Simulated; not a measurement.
# Ta on the Al site in Al₂O₃: how the atoms around it move

Ta on the Al site in Al₂O₃, a crystal with space group R3̄c: charge state −1, in a supercell of 80 atoms whose total spin moment was set to 1 μB. The atoms were relaxed with PBEsol.

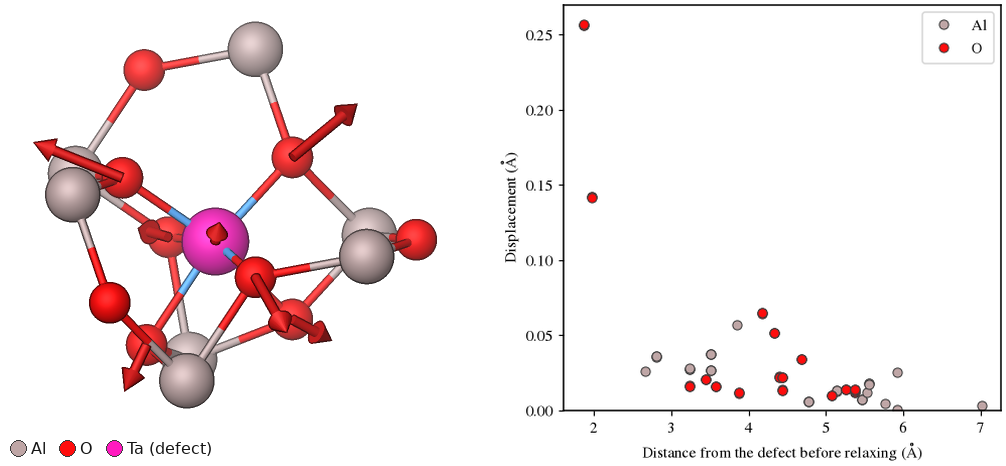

Left: the surroundings of the defect before relaxing, with arrows 6 times as long as the displacements. Right: how far each other atom moves.

The nearest neighbours of the Ta atom are six O. Their distance from it grows from 1.92 to 2.12 Å on average. The largest displacement of another atom is 0.26 Å; beyond 4.8 Å, half the shortest distance between a defect and its periodic image, no atom moves by more than 0.03 Å.

Run time: 3.5 min on 4 threads of Arm Neoverse V1, shared host (relaxation of atoms, PBEsol, spin-polarised, TaAl31O48, 80 atoms, charge -1, k-mesh 1×1×1, cutoff 420 eV).
